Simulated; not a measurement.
# Geometry relaxation of CsGeI₃ (part 1 of 3)

System: CsGeI₃ (5 atoms in the cell).
Method: DFT PBE, scalar-relativistic, plane waves, PAW, no spin polarisation.

The structure derives from an entry of the Crystallography Open Database. Figures and captions count atoms from 1; the log counts them from 0 in places.

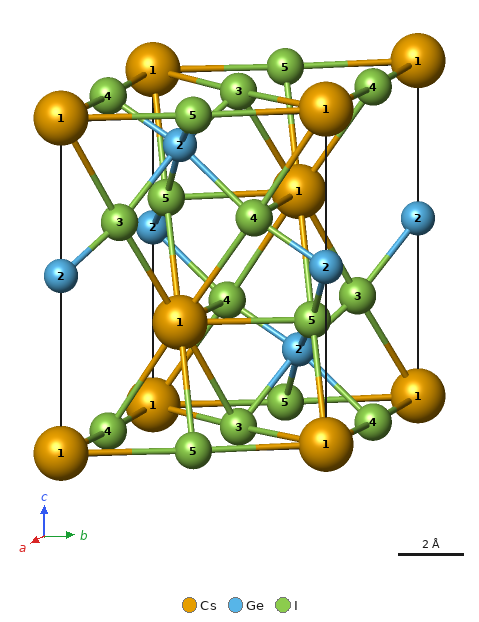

Fig. 1: The input geometry (ball-and-stick view of the cell 3 times as large as that of the calculation, set on its symmetry axes, seen slightly off an axis; atoms are numbered from 1 in the order of the input). Near neighbours in the crystal (not all of them lie inside the picture): Cs has 12 I at 4.18 to 4.31 Å; Ge has 6 I at 2.75 to 3.26 Å; I has 4 Cs at 4.18 to 4.31 Å and 2 Ge at 2.75 to 3.26 Å.

## The input
```yaml
crystal:
  lattice:
    - [4.1791, 2.41280451, 3.5366]
    - [-4.1791, 2.41280451, 3.5366]
    - [0.0, -4.8256090199, 3.5366]
  atoms:
    - { symbol: Cs, position: [0.01, 0.01, 0.01] }
    - { symbol: Ge, position: [0.53943, 0.53943, 0.53943] }
    - { symbol: I, position: [0.50693, 0.99874, 0.50693] }
    - { symbol: I, position: [0.50693, 0.50693, 0.99874] }
    - { symbol: I, position: [0.99874, 0.50693, 0.50693] }
basis:
  ecutwfc: 420
kpoints:
  mp_grid: { grid: [6, 6, 6] }
hamiltonian:
  xc: pbe
scf:
  occupations: { method: gaussian, width: 0.02 }
output:
  forces: true
  stress: true
  eigenvalues: true
  write_density: true
  write_potential: true
  elf: true
  volumetric_format: npy
relax:
  adjacent_minimum: "off"
  f_tol: 0.005
  max_steps: 80
  cell: { stress_tol: 0.05 }
```

Machine: 4 threads of Intel Xeon (Sapphire Rapids), 64 GiB of memory available, shared host.

Launched with:
```bash
dft run input.yaml --threads 4 --pin off --max-ram 10240MiB --backend cpu --events-out ev --progress --plain --runs-dir out
```

## What the program printed
```
Engine: dft, x86_64-unknown-linux-gnu
Pseudopotentials: kind: paw
Pseudopotential: Cs, paw, valence charge 9, recommended cutoff 420 eV (normal), Cs.paw
Pseudopotential: Ge, paw, valence charge 14, recommended cutoff 420 eV (normal), Ge.paw
Pseudopotential: I, paw, valence charge 17, recommended cutoff 420 eV (normal), I.paw
Functional definition: PBE
  parameter kappa = 0.804
  parameter beta = 0.06672455060314922
  exchange = pbe_x(kappa = kappa, mu = beta*pi^2/3)
  correlation = pbe_c(beta = beta)
Crystal: 5 atoms, lattice volume = 213.965 Å³
Basis set: ecut = 420 eV, 4139 PW (Γ), exchange–correlation on 80×80×80 points (8 copies of the dense FFT grid, shifted against one another)
Bands: 45, of which v1, the nominal top of the filled ones, is band 37 counted from 1 (36 counted from 0)
Symmetry: 6 space group operations
Space group: R3m (ITA 160), of the structure as read, at distance tolerance 6.0e-5 Å
k-points: 32 of 216 (time reversal used)
Non-local potential: Cs, projectors of the file, l = 0: 3, l = 1: 2, l = 2: 2, l = 3: 2
Non-local potential: Ge, projectors of the file, l = 0: 2, l = 1: 2, l = 2: 3, l = 3: 1
Non-local potential: I, projectors of the file, l = 0: 2, l = 1: 2, l = 2: 2, l = 3: 2
PAW form: soft (Blöchl's): semilocal exchange-correlation on the pseudo side does not see the compensation charge
PAW one-centre angular grid: Cs, 194 points (default); XC on 64 Gauss nodes
PAW one-centre angular grid: Ge, 590 points (default); XC on 64 Gauss nodes
PAW one-centre angular grid: I, 590 points (default); XC on 64 Gauss nodes
Initial density: superposition of atomic densities (neutral atoms: chi_scale 0, normalization atom), corrected by the library's trained network
Initial wavefunctions: pseudopotential atomic-orbital guess
Functional: x = pbe(κ = 0.804, μ = 0.2195149727645171), c = pbe(β = 0.06672455060314922)
SCF iter   1: F=—  HF=-32508.690066 eV  |F-HF|=—  |Δ(HF+E_count)|=         —  Δρ=8.50e-4  dr2=1.89e-3  ethr=1.77e-3  ⟨swp⟩=9.9  Hψ=6683  notcnv=0
preconditioner: auto → Resta (q_TF=auto, 2.286 Å⁻¹)  ε∞=3.1  [insulator: Δε(μ)=0.797 eV  Ē_g=9.889 eV  σ=0.020 eV  W_gap=1.00  n_scr=32 (ndim 8)  ℏωp=14.4 eV  f_vac=0.098  D(μ)=0.00/eV (n_scr^D=0)  ε∞_Penn≈3.1]
SCF iter   2: F=—  HF=-32508.688557 eV  |F-HF|=—  |Δ(HF+E_count)|=   1.51e-3  Δρ=5.30e-4  dr2=6.24e-4  ethr=2.55e-6  ⟨swp⟩=3.0  Hψ=3609  notcnv=0  defer=61
SCF iter   3: F=—  HF=-32508.688567 eV  |F-HF|=—  |Δ(HF+E_count)|=   1.09e-5  Δρ=2.83e-4  dr2=1.66e-4  ethr=8.44e-7  ⟨swp⟩=2.7  Hψ=2557  notcnv=0  defer=61
SCF iter   4: F=—  HF=-32508.688715 eV  |F-HF|=—  |Δ(HF+E_count)|=   1.48e-4  Δρ=6.74e-5  dr2=1.35e-5  ethr=2.25e-7  ⟨swp⟩=2.5  Hψ=2532  notcnv=0  defer=61
SCF iter   5: F=—  HF=-32508.688678 eV  |F-HF|=—  |Δ(HF+E_count)|=   3.73e-5  Δρ=3.44e-5  dr2=2.32e-6  ethr=1.82e-8  ⟨swp⟩=2.0  Hψ=2083  notcnv=0  defer=61
SCF iter   6: F=—  HF=-32508.688678 eV  |F-HF|=—  |Δ(HF+E_count)|=   5.25e-8  Δρ=1.23e-5  dr2=3.17e-7  ethr=3.14e-9  ⟨swp⟩=2.0  Hψ=2083  notcnv=0  defer=61
SCF iter   7: F=-32508.688678 eV  HF=-32508.688678 eV  |F-HF|=9.06e-9  |Δ(HF+E_count)|=   1.16e-7  Δρ=2.02e-6  dr2=1.15e-8  ethr=1.35e-10  ⟨swp⟩=16.5  Hψ=11939  notcnv=0
SCF 1 converged in 7 iterations: F = -32508.688678 eV  dr2 = 1.15e-8
  greatest PAW one-centre occupation: 0.999 electrons in one spin orbital (limit 2), on the I atom at site 4 (counted from 0), in its partial waves of l = 2
relax step   1: F+E_penalty+E_count = -32508.68867820 eV  Δ(F+E_penalty+E_count) = +0.000e0 eV  max|allowed force component| = 1.518e-1 eV/Å  Δτ_max = 0.0000 Å  P = +1.030 GPa  Ω = 213.965 Å³  (7 SCF iters, dr2 threshold 1.00e-7 eV, accepted)
Crystal: 5 atoms, lattice volume = 219.789 Å³
Basis set: ecut = 420 eV, 4295 PW (Γ), exchange–correlation on 80×80×80 points (8 copies of the dense FFT grid, shifted against one another)
Initial density: handed on by an earlier stage of this run
Initial wavefunctions: those handed on with the density
iter 1 solved again at ethr=1.24e-5 eV; its pass at ethr=3.10e-3 eV (dr2=9.16e-3 eV) is discarded
SCF iter   1: F=—  HF=-32508.721094 eV  |F-HF|=—  |Δ(HF+E_count)|=         —  Δρ=1.60e-3  dr2=9.56e-3  ethr=1.24e-5  ⟨swp⟩=3.4  Hψ=7957  notcnv=0
preconditioner: auto → Resta (q_TF=auto, 2.276 Å⁻¹)  ε∞=3.1  [insulator: Δε(μ)=0.942 eV  Ē_g=9.815 eV  σ=0.020 eV  W_gap=1.00  n_scr=32 (ndim 8)  ℏωp=14.2 eV  f_vac=0.107  D(μ)=0.00/eV (n_scr^D=0)  ε∞_Penn≈3.1]
SCF iter   2: F=—  HF=-32508.718426 eV  |F-HF|=—  |Δ(HF+E_count)|=   2.67e-3  Δρ=6.63e-4  dr2=1.39e-3  ethr=1.24e-5  ⟨swp⟩=2.8  Hψ=2076  notcnv=0
SCF iter   3: F=—  HF=-32508.718034 eV  |F-HF|=—  |Δ(HF+E_count)|=   3.92e-4  Δρ=1.74e-4  dr2=1.15e-4  ethr=1.88e-6  ⟨swp⟩=2.0  Hψ=2262  notcnv=0
SCF iter   4: F=—  HF=-32508.717961 eV  |F-HF|=—  |Δ(HF+E_count)|=   7.24e-5  Δρ=7.23e-5  dr2=2.22e-5  ethr=1.55e-7  ⟨swp⟩=2.0  Hψ=2126  notcnv=0
SCF iter   5: F=—  HF=-32508.717957 eV  |F-HF|=—  |Δ(HF+E_count)|=   4.59e-6  Δρ=2.25e-5  dr2=1.48e-6  ethr=3.00e-8  ⟨swp⟩=2.0  Hψ=2163  notcnv=0
SCF iter   6: F=-32508.717957 eV  HF=-32508.717957 eV  |F-HF|=1.85e-7  |Δ(HF+E_count)|=   3.07e-7  Δρ=9.23e-6  dr2=1.36e-7  ethr=6.76e-10  ⟨swp⟩=13.7  Hψ=12272  notcnv=0
SCF 2 converged in 6 iterations: F = -32508.717957 eV  dr2 = 1.36e-7
  Residual-converged pass: ⟨swp⟩=1.0  Hψ=1568  notcnv=0  max |occ|·‖R‖ = 7.0e-9 eV (tolerance 1.0e-8 eV)  dr2=1.36e-7  dr2_onsite=4.75e-8  max |Δocc| = 1.8e-241
relax step   2: F+E_penalty+E_count = -32508.71795723 eV  Δ(F+E_penalty+E_count) = -2.928e-2 eV  max|allowed force component| = 7.785e-3 eV/Å  Δτ_max = 0.0236 Å  P = +0.414 GPa  Ω = 219.789 Å³  energy of the carried Pulay correction = -4.401e-4 eV  (6 SCF iters, dr2 threshold 5.00e-7 eV, accepted)
Crystal: 5 atoms, lattice volume = 225.357 Å³
Basis set: ecut = 420 eV, 4429 PW (Γ), exchange–correlation on 80×80×80 points (8 copies of the dense FFT grid, shifted against one another)
iter 1 solved again at ethr=4.30e-6 eV; its pass at ethr=3.10e-3 eV (dr2=3.18e-3 eV) is discarded
SCF iter   1: F=—  HF=-32508.727396 eV  |F-HF|=—  |Δ(HF+E_count)|=         —  Δρ=7.71e-4  dr2=3.32e-3  ethr=4.30e-6  ⟨swp⟩=2.8  Hψ=7845  notcnv=0
preconditioner: auto → Resta (q_TF=auto, 2.266 Å⁻¹)  ε∞=3.1  [insulator: Δε(μ)=1.011 eV  Ē_g=9.755 eV  σ=0.020 eV  W_gap=1.00  n_scr=32 (ndim 8)  ℏωp=14.0 eV  f_vac=0.118  D(μ)=0.00/eV (n_scr^D=0)  ε∞_Penn≈3.1]
SCF iter   2: F=—  HF=-32508.726392 eV  |F-HF|=—  |Δ(HF+E_count)|=   1.00e-3  Δρ=3.34e-4  dr2=6.06e-4  ethr=4.30e-6  ⟨swp⟩=2.0  Hψ=1846  notcnv=0
SCF iter   3: F=—  HF=-32508.726168 eV  |F-HF|=—  |Δ(HF+E_count)|=   2.23e-4  Δρ=1.26e-4  dr2=1.02e-4  ethr=8.18e-7  ⟨swp⟩=2.5  Hψ=2160  notcnv=0
SCF iter   4: F=—  HF=-32508.726088 eV  |F-HF|=—  |Δ(HF+E_count)|=   8.08e-5  Δρ=6.02e-5  dr2=1.28e-5  ethr=1.38e-7  ⟨swp⟩=2.0  Hψ=2143  notcnv=0
SCF iter   5: F=—  HF=-32508.726083 eV  |F-HF|=—  |Δ(HF+E_count)|=   4.37e-6  Δρ=1.79e-5  dr2=8.04e-7  ethr=1.73e-8  ⟨swp⟩=2.0  Hψ=2142  notcnv=0
SCF iter   6: F=-32508.726084 eV  HF=-32508.726084 eV  |F-HF|=9.15e-8  |Δ(HF+E_count)|=   4.96e-7  Δρ=5.64e-6  dr2=7.26e-8  ethr=6.13e-10  ⟨swp⟩=12.9  Hψ=11203  notcnv=0
SCF 3 converged in 6 iterations: F = -32508.726084 eV  dr2 = 7.26e-8
  greatest PAW one-centre occupation: 0.999 electrons in one spin orbital (limit 2), on the I atom at site 2 (counted from 0), in its partial waves of l = 2
relax step   3: F+E_penalty+E_count = -32508.72608391 eV  Δ(F+E_penalty+E_count) = -8.127e-3 eV  max|allowed force component| = 6.511e-2 eV/Å  Δτ_max = 0.0111 Å  P = +0.058 GPa  Ω = 225.357 Å³  energy of the carried Pulay correction = -8.498e-4 eV  (6 SCF iters, dr2 threshold 4.54e-7 eV, accepted)
Crystal: 5 atoms, lattice volume = 228.400 Å³
Basis set: ecut = 420 eV, 4501 PW (Γ), exchange–correlation on 80×80×80 points (8 copies of the dense FFT grid, shifted against one another)
iter 1 solved again at ethr=1.31e-5 eV; its pass at ethr=3.10e-3 eV (dr2=9.70e-3 eV) is discarded
SCF iter   1: F=—  HF=-32508.728997 eV  |F-HF|=—  |Δ(HF+E_count)|=         —  Δρ=2.29e-3  dr2=1.01e-2  ethr=1.31e-5  ⟨swp⟩=3.4  Hψ=8520  notcnv=0
preconditioner: auto → Resta (q_TF=auto, 2.261 Å⁻¹)  ε∞=3.0  [insulator: Δε(μ)=1.103 eV  Ē_g=9.733 eV  σ=0.020 eV  W_gap=1.00  n_scr=32 (ndim 8)  ℏωp=13.9 eV  f_vac=0.124  D(μ)=0.00/eV (n_scr^D=0)  ε∞_Penn≈3.0]
SCF iter   2: F=—  HF=-32508.726102 eV  |F-HF|=—  |Δ(HF+E_count)|=   2.89e-3  Δρ=1.03e-3  dr2=1.48e-3  ethr=1.31e-5  ⟨swp⟩=3.1  Hψ=2468  notcnv=0
SCF iter   3: F=—  HF=-32508.725674 eV  |F-HF|=—  |Δ(HF+E_count)|=   4.28e-4  Δρ=2.28e-4  dr2=1.39e-4  ethr=2.00e-6  ⟨swp⟩=2.0  Hψ=2266  notcnv=0
SCF iter   4: F=—  HF=-32508.725641 eV  |F-HF|=—  |Δ(HF+E_count)|=   3.25e-5  Δρ=6.32e-5  dr2=1.43e-5  ethr=1.87e-7  ⟨swp⟩=2.0  Hψ=2144  notcnv=0
SCF iter   5: F=—  HF=-32508.725638 eV  |F-HF|=—  |Δ(HF+E_count)|=   3.57e-6  Δρ=2.71e-5  dr2=2.28e-6  ethr=1.94e-8  ⟨swp⟩=2.0  Hψ=2144  notcnv=0
SCF iter   6: F=—  HF=-32508.725638 eV  |F-HF|=—  |Δ(HF+E_count)|=   2.16e-7  Δρ=8.85e-6  dr2=2.78e-7  ethr=3.08e-9  ⟨swp⟩=2.0  Hψ=2144  notcnv=0
SCF iter   7: F=-32508.725638 eV  HF=-32508.725638 eV  |F-HF|=1.23e-8  |Δ(HF+E_count)|=   1.15e-7  Δρ=1.94e-6  dr2=8.81e-9  ethr=3.58e-10  ⟨swp⟩=12.4  Hψ=10675  notcnv=0
SCF 4 converged in 7 iterations: F = -32508.725638 eV  dr2 = 8.81e-9
  greatest PAW one-centre occupation: 0.999 electrons in one spin orbital (limit 2), on the I atom at site 3 (counted from 0), in its partial waves of l = 2
relax step   4: F+E_penalty+E_count = -32508.72563820 eV  Δ(F+E_penalty+E_count) = +4.457e-4 eV  max|allowed force component| = 1.130e-1 eV/Å  Δτ_max = 0.0602 Å  P = +0.076 GPa  Ω = 228.400 Å³  energy of the carried Pulay correction = -1.069e-3 eV  (7 SCF iters, dr2 threshold 2.65e-7 eV, rejected (line search))
Crystal: 5 atoms, lattice volume = 228.281 Å³
Basis set: ecut = 420 eV, 4489 PW (Γ), exchange–correlation on 80×80×80 points (8 copies of the dense FFT grid, shifted against one another)
iter 1 solved again at ethr=6.53e-6 eV; its pass at ethr=3.10e-3 eV (dr2=4.83e-3 eV) is discarded
SCF iter   1: F=—  HF=-32508.730107 eV  |F-HF|=—  |Δ(HF+E_count)|=         —  Δρ=1.56e-3  dr2=5.46e-3  ethr=6.53e-6  ⟨swp⟩=3.0  Hψ=6391  notcnv=0
preconditioner: auto → Resta (q_TF=auto, 2.261 Å⁻¹)  ε∞=3.0  [insulator: Δε(μ)=1.073 eV  Ē_g=9.733 eV  σ=0.020 eV  W_gap=1.00  n_scr=32 (ndim 8)  ℏωp=13.9 eV  f_vac=0.126  D(μ)=0.00/eV (n_scr^D=0)  ε∞_Penn≈3.0]
SCF iter   2: F=—  HF=-32508.728606 eV  |F-HF|=—  |Δ(HF+E_count)|=   1.50e-3  Δρ=6.99e-4  dr2=5.86e-4  ethr=6.53e-6  ⟨swp⟩=2.8  Hψ=2260  notcnv=0
SCF iter   3: F=—  HF=-32508.728478 eV  |F-HF|=—  |Δ(HF+E_count)|=   1.27e-4  Δρ=1.75e-4  dr2=5.27e-5  ethr=7.92e-7  ⟨swp⟩=2.0  Hψ=2248  notcnv=0
SCF iter   4: F=—  HF=-32508.728443 eV  |F-HF|=—  |Δ(HF+E_count)|=   3.50e-5  Δρ=4.43e-5  dr2=4.98e-6  ethr=7.12e-8  ⟨swp⟩=2.0  Hψ=2140  notcnv=0
SCF iter   5: F=—  HF=-32508.728447 eV  |F-HF|=—  |Δ(HF+E_count)|=   3.70e-6  Δρ=1.55e-5  dr2=5.77e-7  ethr=6.73e-9  ⟨swp⟩=2.0  Hψ=2144  notcnv=0
SCF iter   6: F=—  HF=-32508.728447 eV  |F-HF|=—  |Δ(HF+E_count)|=   1.62e-7  Δρ=5.79e-6  dr2=9.83e-8  ethr=7.80e-10  ⟨swp⟩=2.0  Hψ=2144  notcnv=0
SCF iter   7: F=—  HF=-32508.728447 eV  |F-HF|=—  |Δ(HF+E_count)|=   8.93e-8  Δρ=1.08e-6  dr2=4.00e-9  ethr=1.33e-10  ⟨swp⟩=2.0  Hψ=2144  notcnv=0
SCF iter   8: F=—  HF=-32508.728447 eV  |F-HF|=—  |Δ(HF+E_count)|=   5.88e-9  Δρ=3.08e-7  dr2=2.12e-10  ethr=5.41e-12  ⟨swp⟩=2.0  Hψ=2144  notcnv=0
SCF iter   9: F=-32508.728447 eV  HF=-32508.728447 eV  |F-HF|=1.09e-11  |Δ(HF+E_count)|=  2.36e-10  Δρ=1.04e-7  dr2=2.36e-11  ethr=1.00e-12  ⟨swp⟩=8.7  Hψ=8365  notcnv=0
SCF 5 converged in 9 iterations: F = -32508.728447 eV  dr2 = 2.36e-11
relax step   5: F+E_penalty+E_count = -32508.72844743 eV  Δ(F+E_penalty+E_count) = -2.364e-3 eV  max|allowed force component| = 5.555e-3 eV/Å  Δτ_max = 0.0226 Å  P = +0.019 GPa  Ω = 228.281 Å³  energy of the carried Pulay correction = -1.061e-3 eV  (9 SCF iters, accepted)
Crystal: 5 atoms, lattice volume = 229.294 Å³
iter 1 solved again at ethr=2.53e-7 eV; its pass at ethr=3.10e-3 eV (dr2=1.87e-4 eV) is discarded
SCF iter   1: F=—  HF=-32508.728744 eV  |F-HF|=—  |Δ(HF+E_count)|=         —  Δρ=2.67e-4  dr2=1.58e-4  ethr=2.53e-7  ⟨swp⟩=3.1  Hψ=7750  notcnv=0
preconditioner: auto → Resta (q_TF=auto, 2.260 Å⁻¹)  ε∞=3.0  [insulator: Δε(μ)=1.086 eV  Ē_g=9.726 eV  σ=0.020 eV  W_gap=1.00  n_scr=32 (ndim 8)  ℏωp=13.9 eV  f_vac=0.127  D(μ)=0.00/eV (n_scr^D=0)  ε∞_Penn≈3.0]
SCF iter   2: F=—  HF=-32508.728700 eV  |F-HF|=—  |Δ(HF+E_count)|=   4.45e-5  Δρ=1.35e-4  dr2=4.82e-5  ethr=2.13e-7  ⟨swp⟩=2.0  Hψ=1531  notcnv=0
SCF iter   3: F=—  HF=-32508.728648 eV  |F-HF|=—  |Δ(HF+E_count)|=   5.15e-5  Δρ=1.83e-5  dr2=1.55e-6  ethr=6.51e-8  ⟨swp⟩=2.0  Hψ=2144  notcnv=0
SCF iter   4: F=—  HF=-32508.728651 eV  |F-HF|=—  |Δ(HF+E_count)|=   3.10e-6  Δρ=8.17e-6  dr2=2.27e-7  ethr=2.10e-9  ⟨swp⟩=2.0  Hψ=2143  notcnv=0
SCF iter   5: F=—  HF=-32508.728651 eV  |F-HF|=—  |Δ(HF+E_count)|=   1.91e-8  Δρ=3.08e-6  dr2=2.22e-8  ethr=3.07e-10  ⟨swp⟩=2.0  Hψ=2140  notcnv=0
SCF iter   6: F=-32508.728651 eV  HF=-32508.728651 eV  |F-HF|=1.29e-9  |Δ(HF+E_count)|=   2.23e-9  Δρ=1.04e-6  dr2=2.45e-9  ethr=1.29e-11  ⟨swp⟩=10.5  Hψ=9550  notcnv=0
SCF 6 converged in 6 iterations: F = -32508.728651 eV  dr2 = 2.45e-9
relax step   6: F+E_penalty+E_count = -32508.72865116 eV  Δ(F+E_penalty+E_count) = -2.037e-4 eV  max|allowed force component| = 8.928e-3 eV/Å  Δτ_max = 0.0055 Å  P = +0.004 GPa  Ω = 229.294 Å³  energy of the carried Pulay correction = -1.133e-3 eV  (6 SCF iters, dr2 threshold 9.58e-9 eV, accepted)
Crystal: 5 atoms, lattice volume = 229.619 Å³
Basis set: ecut = 420 eV, 4513 PW (Γ), exchange–correlation on 80×80×80 points (8 copies of the dense FFT grid, shifted against one another)
iter 1 solved again at ethr=1.41e-7 eV; its pass at ethr=3.10e-3 eV (dr2=1.05e-4 eV) is discarded
```

Time and hardware: the PBE cell relaxation behind this (5 atoms in its input) needed 80 s of wall time on 4 threads of Intel Xeon Platinum 8488C (Sapphire Rapids). The machine was shared, and the program was a development build.
